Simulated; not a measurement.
# Nb₃Sn: electron bands

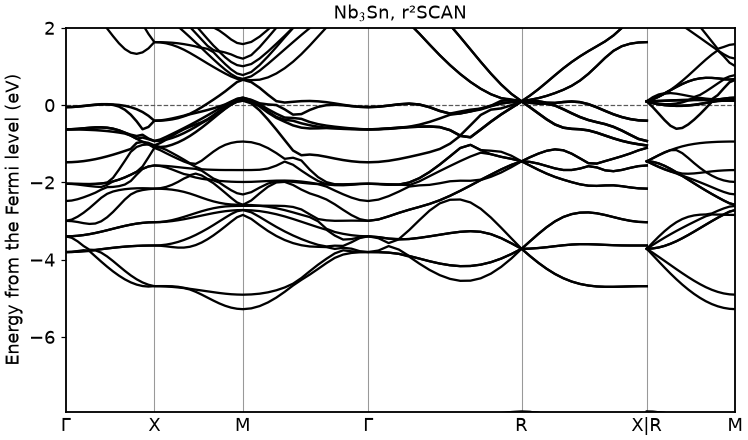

Nb₃Sn (space group Pm3̄n, No. 223), a = 5.282 Å. The bands below were computed with r²SCAN (a plane-wave cutoff of 500 eV and 6 × 6 × 6 k-points). Zero is the Fermi level.

There is no gap: six bands pass through the Fermi level on the path. The lowest of them runs from −1.48 eV at Γ to 0.11 eV at M. Another, higher up, runs from −1.05 eV at X to 0.11 eV at M. No spin–orbit coupling is included, which for Sn changes the bands noticeably.

Measured cost: 33 s on 4 threads of Arm Neoverse V2, shared host (SCF, bands and DOS, r2SCAN, Nb3Sn, 8 atoms, k-mesh 6×6×6, cutoff 500 eV, dense mesh 10×10×10).
